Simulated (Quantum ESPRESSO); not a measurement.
# NbTe₄: crystal structure

NbTe₄ in the tetragonal space group P4/mcc; a = 6.615 Å and c = 6.962 Å. Cell and atoms were relaxed with PBE in Quantum ESPRESSO.

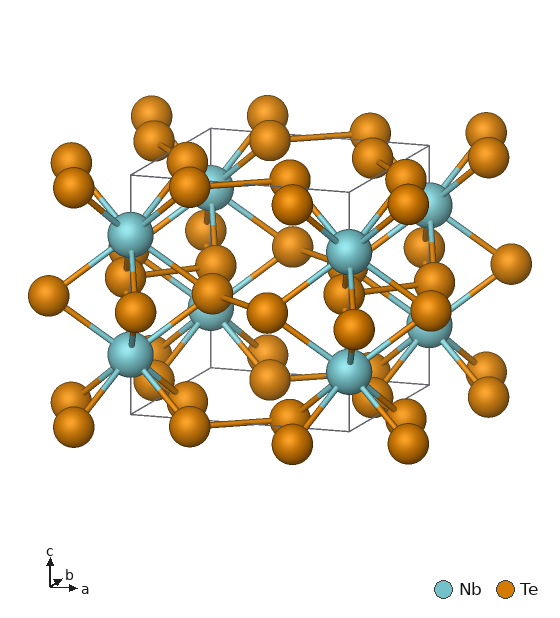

The frame is the conventional cell. Atoms beyond the cell are drawn where they complete the neighbours of those inside.

Each Nb has eight Te neighbours, 2.91 Å away. Each Te is bound to two Nb and one Te. Taken together, the bonds run through the whole crystal in three dimensions.

The conventional cell holds 2 formula units in 304.7 Å³, which makes a density of 6.58 g/cm³.

Cost of the run (Quantum ESPRESSO's pw.x, cell relaxation, PBE, NbTe4, 10 atoms, k-mesh 4×4×4, cutoff 612.3 eV): 14 min of wall time on 4 MPI ranks of Arm Neoverse V1, shared host.

[This study's Quantum ESPRESSO runs used version 7.5.]
